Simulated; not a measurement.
Geometry relaxation, with input and output: Al$_{3}$N$_{2}$ (part 1 of 2)

- system: Al$_{3}$N$_{2}$ (10 atoms in the cell)
- method: DFT PBE, scalar-relativistic, plane waves, PAW, no spin polarisation

The structure was made by a generator, so it may or may not be a known phase.

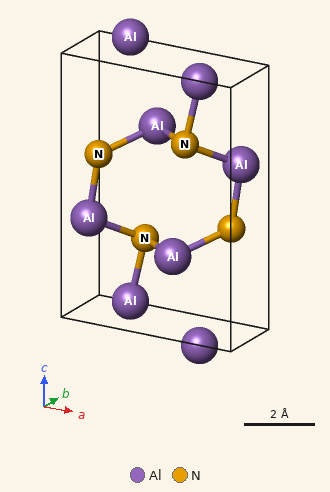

**Figure 1.** The starting structure (ball-and-stick view of the cell of the calculation, seen slightly off an axis). Near neighbours in the crystal (not all of them lie inside the picture): Al has 1 N at 1.97 Å; Al has 4 N at 1.96 to 2.02 Å; Al has 5 N at 1.95 to 2.02 Å; N has 5 Al at 1.95 to 2.02 Å.

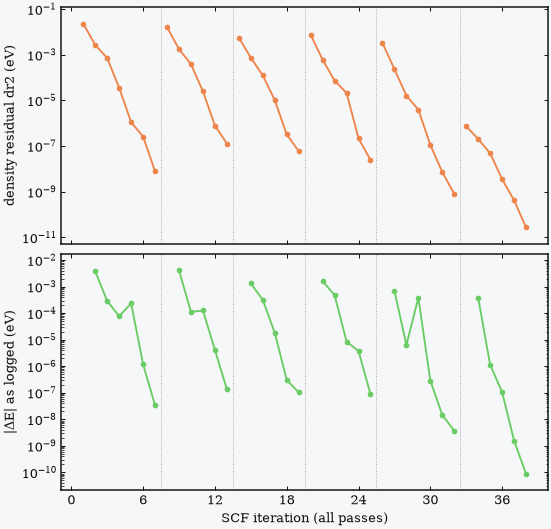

**Figure 2.** Convergence of the self-consistent field: density residual dr2 and size of the energy change against the SCF iteration. The dotted lines part the SCF passes of the relaxation: geometry steps, rejected trials and re-solves on a re-selected basis. The 6 passes take 6 to 7 iterations each, 38 in all.

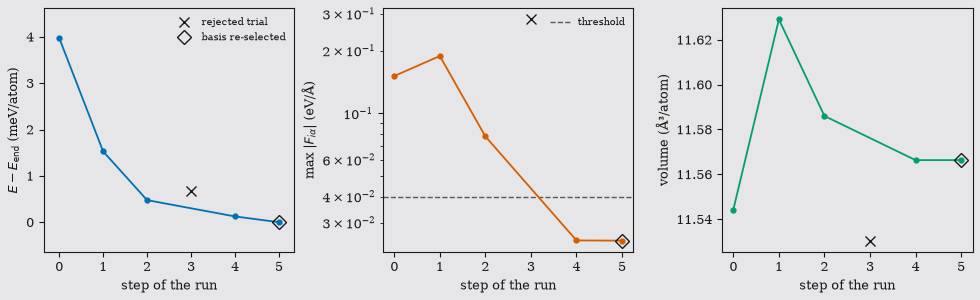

**Figure 3.** Progress of the relaxation, step by step (the first geometry is step 0 here and step 1 in the log).

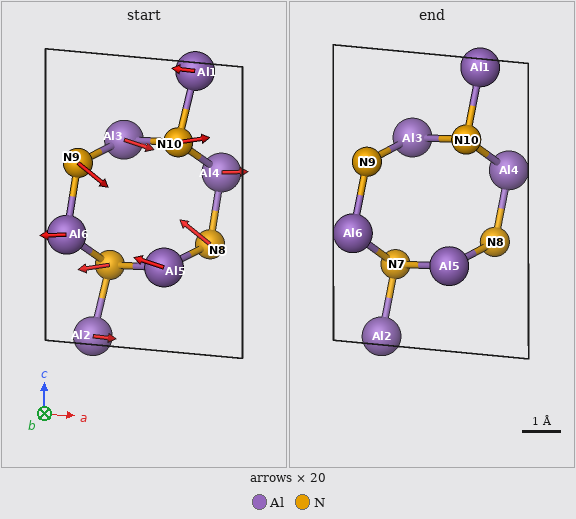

**Figure 4.** Before (left) and after (right) the relaxation, at one scale (ball-and-stick view of the cell of the calculation, along the b axis). The red arrows give the displacements (without the part carried along by the change of the cell), magnified 20 times. The largest moves relative to the cell, 0.053 Å, are those of N8 and N9. Largest moves by element: N 0.053 Å, Al 0.044 Å. The drawn cell changes as follows: a 5.314 → 5.264 Å (−0.9 %), b 2.786 → 2.781 Å (−0.2 %), c 7.830 → 7.938 Å (+1.4 %), β 95.3° → 95.5°; the volume changes by +0.2 %. Among the contacts that change: Al3–N10 2.016 → 2.005 Å, Al4–N8 1.952 → 1.958 Å, Al1–N10 1.968 → 1.973 Å, Al4–N10 1.987 → 1.983 Å. Among the angles that change: Al2–N7–Al6 105.2° → 107.5°, Al4–N8–Al5 114.3° → 116.4°. The space group stays P2_1/m (No. 11). Over 4 geometry steps the energy falls by 3.9 meV per atom. The largest force component goes from 0.15 to 0.025 eV/Å. Pressure: −0.13 GPa at the start and −0.04 GPa at the end. The line search rejected the trial step at point 3 (counted from 0) and went back. A last SCF at the same geometry on a re-selected plane-wave basis shifts the energy by −0.1 meV per atom. (Atoms are counted from 1 in the order of the input.)

These pictures come from the run below.

## Input file
```yaml
crystal:
  lattice:
    - [5.3138227753, 0.0, 0.0]
    - [0.0, 2.7862765545, 0.0]
    - [-0.720140692, 0.0, 7.7971811092]
  atoms:
    - { symbol: Al, position: [0.759871085, 0.25, 0.9709922398] }
    - { symbol: Al, position: [0.240128915, 0.75, 0.0290077602] }
    - { symbol: Al, position: [0.398257581, 0.75, 0.7129319141] }
    - { symbol: Al, position: [0.8928144566, 0.75, 0.631159964] }
    - { symbol: Al, position: [0.601742419, 0.25, 0.2870680859] }
    - { symbol: Al, position: [0.1071855434, 0.25, 0.368840036] }
    - { symbol: "N", position: [0.3265921371, 0.75, 0.2788894479] }
    - { symbol: "N", position: [0.8355062257, 0.75, 0.3813413271] }
    - { symbol: "N", position: [0.1644937743, 0.25, 0.6186586729] }
    - { symbol: "N", position: [0.6734078629, 0.25, 0.7211105521] }
basis:
  ecutwfc: 420
kpoints:
  mp_grid: { grid: [4, 6, 2] }
hamiltonian:
  xc: pbe
scf:
  occupations: { method: gaussian, width: 0.1 }
  lower_state_search: "off"
output:
  forces: true
  stress: true
  eigenvalues: true
relax:
  adjacent_minimum: "off"
  f_tol: 0.04
  max_steps: 70
  cell: { stress_tol: 0.4 }
```

Launched with:
```bash
dft run input.yaml --threads 1 --pin off --max-ram 2560MiB --backend cpu --events-out ev --progress --plain --runs-dir out
```

## What the program printed
```
Engine: dft, aarch64-unknown-linux-gnu
Pseudopotentials: kind: paw
Pseudopotential: Al, paw, valence charge 3, recommended cutoff 420 eV (normal), Al.paw
Pseudopotential: N, paw, valence charge 5, recommended cutoff 420 eV (normal), N.paw
Functional definition: PBE
  parameter kappa = 0.804
  parameter beta = 0.06672455060314922
  exchange = pbe_x(kappa = kappa, mu = beta*pi^2/3)
  correlation = pbe_c(beta = beta)
Crystal: 10 atoms, lattice volume = 115.443 Å³
Basis set: ecut = 420 eV, 2237 PW (Γ), exchange–correlation on 72×40×108 points (8 copies of the dense FFT grid, shifted against one another)
Bands: 29, of which v1, the nominal top of the filled ones, is band 19 counted from 1 (18 counted from 0)
Symmetry: 4 space group operations
Space group: P21/m (ITA 11), of the structure as read, at distance tolerance 4.9e-5 Å
k-points: 24 of 48
Non-local potential: Al, projectors of the file, l = 0: 2, l = 1: 2, l = 2: 1
Non-local potential: N, projectors of the file, l = 0: 2, l = 1: 2, l = 2: 1
PAW form: soft (Blöchl's): semilocal exchange-correlation on the pseudo side does not see the compensation charge
PAW one-centre angular grid: Al, 110 points (default); XC on 64 Gauss nodes
PAW one-centre angular grid: N, 110 points (default); XC on 64 Gauss nodes
Initial density: superposition of atomic densities (neutral atoms: chi_scale 0, normalization atom), corrected by the library's trained network
Initial wavefunctions: pseudopotential atomic-orbital guess
Functional: x = pbe(κ = 0.804, μ = 0.2195149727645171), c = pbe(β = 0.06672455060314922)
SCF iter   1: F=—  HF=-4768.136702 eV  |F-HF|=—  |Δ(HF+E_count)|=         —  Δρ=3.99e-3  dr2=2.31e-2  ethr=1.77e-3  ⟨swp⟩=7.5  Hψ=3890  notcnv=0  defer=17
preconditioner: auto → none  [insulator: Δε(μ)=0.122 eV  Ē_g=11.433 eV  σ=0.100 eV  W_gap=0.61  n_scr=16 (ndim 8)  ℏωp=21.3 eV  f_vac=0.000  D(μ)=0.87/eV (n_scr^D=2)  ε∞_Penn≈4.5]
SCF iter   2: F=—  HF=-4768.132936 eV  |F-HF|=—  |Δ(HF+E_count)|=   3.77e-3  Δρ=1.58e-3  dr2=2.70e-3  ethr=6.08e-5  ⟨swp⟩=2.4  Hψ=1215  notcnv=0  defer=22
SCF iter   3: F=—  HF=-4768.133226 eV  |F-HF|=—  |Δ(HF+E_count)|=   2.90e-4  Δρ=5.94e-4  dr2=7.21e-4  ethr=7.09e-6  ⟨swp⟩=2.0  Hψ=901  notcnv=0  defer=22
SCF iter   4: F=—  HF=-4768.133149 eV  |F-HF|=—  |Δ(HF+E_count)|=   7.68e-5  Δρ=2.18e-4  dr2=3.59e-5  ethr=1.90e-6  ⟨swp⟩=2.3  Hψ=885  notcnv=0  defer=22
SCF iter   5: F=—  HF=-4768.133385 eV  |F-HF|=—  |Δ(HF+E_count)|=   2.36e-4  Δρ=4.16e-5  dr2=1.12e-6  ethr=9.44e-8  ⟨swp⟩=2.5  Hψ=1020  notcnv=0  defer=22
SCF iter   6: F=—  HF=-4768.133386 eV  |F-HF|=—  |Δ(HF+E_count)|=   1.18e-6  Δρ=8.64e-6  dr2=2.60e-7  ethr=2.63e-10  ⟨swp⟩=10.9  Hψ=3524  notcnv=0
SCF iter   7: F=-4768.133386 eV  HF=-4768.133386 eV  |F-HF|=2.49e-10  |Δ(HF+E_count)|=   3.35e-8  Δρ=2.77e-6  dr2=7.81e-9  ethr=2.63e-10  ⟨swp⟩=4.0  Hψ=2083  notcnv=0
SCF 1 converged in 7 iterations: F = -4768.133386 eV  dr2 = 7.81e-9
  greatest PAW one-centre occupation: 0.791 electrons in one spin orbital (limit 2), on the N atom at site 9 (counted from 0), in its partial waves of l = 0
relax step   1: F+E_penalty+E_count = -4768.13338627 eV  Δ(F+E_penalty+E_count) = +0.000e0 eV  max|allowed force component| = 1.511e-1 eV/Å  Δτ_max = 0.0000 Å  P = -0.129 GPa  Ω = 115.443 Å³  (7 SCF iters, dr2 threshold 1.00e-7 eV, accepted)
Crystal: 10 atoms, lattice volume = 116.291 Å³
Basis set: ecut = 420 eV, 2257 PW (Γ), exchange–correlation on 72×40×108 points (8 copies of the dense FFT grid, shifted against one another)
Initial density: handed on by an earlier stage of this run
Initial wavefunctions: those handed on with the density
iter 1 solved again at ethr=4.24e-5 eV; its pass at ethr=3.10e-3 eV (dr2=1.61e-2 eV) is discarded
SCF iter   1: F=—  HF=-4768.162005 eV  |F-HF|=—  |Δ(HF+E_count)|=         —  Δρ=3.24e-3  dr2=1.62e-2  ethr=4.24e-5  ⟨swp⟩=2.0  Hψ=3804  notcnv=0
preconditioner: auto → none  [insulator: Δε(μ)=0.141 eV  Ē_g=11.421 eV  σ=0.100 eV  W_gap=0.66  n_scr=16 (ndim 8)  ℏωp=21.2 eV  f_vac=0.000  D(μ)=0.93/eV (n_scr^D=4)  ε∞_Penn≈4.5]
SCF iter   2: F=—  HF=-4768.157863 eV  |F-HF|=—  |Δ(HF+E_count)|=   4.14e-3  Δρ=1.33e-3  dr2=1.76e-3  ethr=4.24e-5  ⟨swp⟩=2.3  Hψ=996  notcnv=0
SCF iter   3: F=—  HF=-4768.157752 eV  |F-HF|=—  |Δ(HF+E_count)|=   1.11e-4  Δρ=6.08e-4  dr2=3.88e-4  ethr=4.62e-6  ⟨swp⟩=2.4  Hψ=1021  notcnv=0
SCF iter   4: F=—  HF=-4768.157879 eV  |F-HF|=—  |Δ(HF+E_count)|=   1.27e-4  Δρ=1.84e-4  dr2=2.51e-5  ethr=1.02e-6  ⟨swp⟩=2.6  Hψ=1012  notcnv=0
iter 5 did not close the SCF: its close was put off for the readings that it lacked (scf_convergence_deferred on its scf_iter line)
SCF iter   5: F=-4768.157883 eV  HF=-4768.157883 eV  |F-HF|=1.33e-7  |Δ(HF+E_count)|=   4.13e-6  Δρ=2.99e-5  dr2=7.96e-7  ethr=6.61e-8  ⟨swp⟩=2.6  Hψ=1040  notcnv=0
SCF iter   6: F=-4768.157883 eV  HF=-4768.157884 eV  |F-HF|=6.42e-8  |Δ(HF+E_count)|=   1.37e-7  Δρ=9.97e-6  dr2=1.30e-7  ethr=2.10e-9  ⟨swp⟩=4.2  Hψ=3018  notcnv=0
SCF 2 converged in 6 iterations: F = -4768.157883 eV  dr2 = 1.30e-7
relax step   2: F+E_penalty+E_count = -4768.15788346 eV  Δ(F+E_penalty+E_count) = -2.450e-2 eV  max|allowed force component| = 1.883e-1 eV/Å  Δτ_max = 0.0357 Å  P = -0.699 GPa  Ω = 116.291 Å³  energy of the carried Pulay correction = -1.887e-3 eV  (6 SCF iters, dr2 threshold 1.00e-6 eV, accepted)
Crystal: 10 atoms, lattice volume = 115.860 Å³
Basis set: ecut = 420 eV, 2247 PW (Γ), exchange–correlation on 72×40×108 points (8 copies of the dense FFT grid, shifted against one another)
iter 1 solved again at ethr=1.45e-5 eV; its pass at ethr=3.10e-3 eV (dr2=5.53e-3 eV) is discarded
SCF iter   1: F=—  HF=-4768.169424 eV  |F-HF|=—  |Δ(HF+E_count)|=         —  Δρ=2.20e-3  dr2=5.67e-3  ethr=1.45e-5  ⟨swp⟩=1.9  Hψ=3501  notcnv=0
preconditioner: auto → none  [insulator: Δε(μ)=0.147 eV  Ē_g=11.440 eV  σ=0.100 eV  W_gap=0.68  n_scr=16 (ndim 8)  ℏωp=21.3 eV  f_vac=0.000  D(μ)=0.87/eV (n_scr^D=2)  ε∞_Penn≈4.5]
SCF iter   2: F=—  HF=-4768.168092 eV  |F-HF|=—  |Δ(HF+E_count)|=   1.33e-3  Δρ=9.85e-4  dr2=7.40e-4  ethr=1.45e-5  ⟨swp⟩=2.2  Hψ=1076  notcnv=0
SCF iter   3: F=—  HF=-4768.168409 eV  |F-HF|=—  |Δ(HF+E_count)|=   3.18e-4  Δρ=2.60e-4  dr2=1.26e-4  ethr=1.95e-6  ⟨swp⟩=2.8  Hψ=1099  notcnv=0
SCF iter   4: F=—  HF=-4768.168391 eV  |F-HF|=—  |Δ(HF+E_count)|=   1.83e-5  Δρ=8.88e-5  dr2=1.04e-5  ethr=3.33e-7  ⟨swp⟩=2.0  Hψ=942  notcnv=0
iter 5 did not close the SCF: its close was put off for the readings that it lacked (scf_convergence_deferred on its scf_iter line)
SCF iter   5: F=-4768.168391 eV  HF=-4768.168391 eV  |F-HF|=9.09e-9  |Δ(HF+E_count)|=   3.04e-7  Δρ=1.95e-5  dr2=3.27e-7  ethr=2.74e-8  ⟨swp⟩=2.7  Hψ=1021  notcnv=0
SCF iter   6: F=-4768.168391 eV  HF=-4768.168391 eV  |F-HF|=3.71e-8  |Δ(HF+E_count)|=   1.04e-7  Δρ=5.46e-6  dr2=6.06e-8  ethr=8.61e-10  ⟨swp⟩=3.5  Hψ=2700  notcnv=0
SCF 3 converged in 6 iterations: F = -4768.168391 eV  dr2 = 6.06e-8
relax step   3: F+E_penalty+E_count = -4768.16839089 eV  Δ(F+E_penalty+E_count) = -1.051e-2 eV  max|allowed force component| = 7.764e-2 eV/Å  Δτ_max = 0.0266 Å  P = -0.344 GPa  Ω = 115.860 Å³  energy of the carried Pulay correction = -9.301e-4 eV  (6 SCF iters, dr2 threshold 1.00e-6 eV, accepted)
Crystal: 10 atoms, lattice volume = 115.304 Å³
iter 1 solved again at ethr=1.96e-5 eV; its pass at ethr=3.10e-3 eV (dr2=7.44e-3 eV) is discarded
SCF iter   1: F=—  HF=-4768.167526 eV  |F-HF|=—  |Δ(HF+E_count)|=         —  Δρ=2.60e-3  dr2=7.59e-3  ethr=1.96e-5  ⟨swp⟩=1.9  Hψ=3710  notcnv=0
preconditioner: auto → none  [insulator: Δε(μ)=0.118 eV  Ē_g=11.486 eV  σ=0.100 eV  W_gap=0.58  n_scr=16 (ndim 8)  ℏωp=21.3 eV  f_vac=0.000  D(μ)=0.98/eV (n_scr^D=4)  ε∞_Penn≈4.4]
SCF iter   2: F=—  HF=-4768.165895 eV  |F-HF|=—  |Δ(HF+E_count)|=   1.63e-3  Δρ=8.95e-4  dr2=6.06e-4  ethr=1.96e-5  ⟨swp⟩=2.6  Hψ=1153  notcnv=0
SCF iter   3: F=—  HF=-4768.166375 eV  |F-HF|=—  |Δ(HF+E_count)|=   4.80e-4  Δρ=2.73e-4  dr2=7.41e-5  ethr=1.60e-6  ⟨swp⟩=2.1  Hψ=1137  notcnv=0
SCF iter   4: F=—  HF=-4768.166383 eV  |F-HF|=—  |Δ(HF+E_count)|=   8.54e-6  Δρ=8.86e-5  dr2=2.14e-5  ethr=1.95e-7  ⟨swp⟩=2.0  Hψ=960  notcnv=0
iter 5 did not close the SCF: its close was put off for the readings that it lacked (scf_convergence_deferred on its scf_iter line)
SCF iter   5: F=-4768.166380 eV  HF=-4768.166380 eV  |F-HF|=5.08e-8  |Δ(HF+E_count)|=   3.74e-6  Δρ=1.94e-5  dr2=2.18e-7  ethr=5.63e-8  ⟨swp⟩=2.5  Hψ=970  notcnv=0
SCF iter   6: F=-4768.166380 eV  HF=-4768.166380 eV  |F-HF|=4.84e-9  |Δ(HF+E_count)|=   8.85e-8  Δρ=5.46e-6  dr2=2.51e-8  ethr=5.75e-10  ⟨swp⟩=3.2  Hψ=2593  notcnv=0
SCF 4 converged in 6 iterations: F = -4768.166380 eV  dr2 = 2.51e-8
  greatest PAW one-centre occupation: 0.792 electrons in one spin orbital (limit 2), on the N atom at site 9 (counted from 0), in its partial waves of l = 0
relax step   4: F+E_penalty+E_count = -4768.16637981 eV  Δ(F+E_penalty+E_count) = +2.011e-3 eV  max|allowed force component| = 2.819e-1 eV/Å  Δτ_max = 0.0256 Å  P = +0.505 GPa  Ω = 115.304 Å³  energy of the carried Pulay correction = +3.106e-4 eV  (6 SCF iters, dr2 threshold 1.00e-6 eV, rejected (line search))
Crystal: 10 atoms, lattice volume = 115.663 Å³
Basis set: ecut = 420 eV, 2243 PW (Γ), exchange–correlation on 72×40×108 points (8 copies of the dense FFT grid, shifted against one another)
iter 1 solved again at ethr=8.40e-6 eV; its pass at ethr=3.10e-3 eV (dr2=3.19e-3 eV) is discarded
```

Run time: the PBE cell relaxation behind this (10 atoms in its input) took 35 s on one thread of Arm Neoverse V1, with a peak memory of 0.37 GiB. The host was shared with other jobs. The program was a development build.
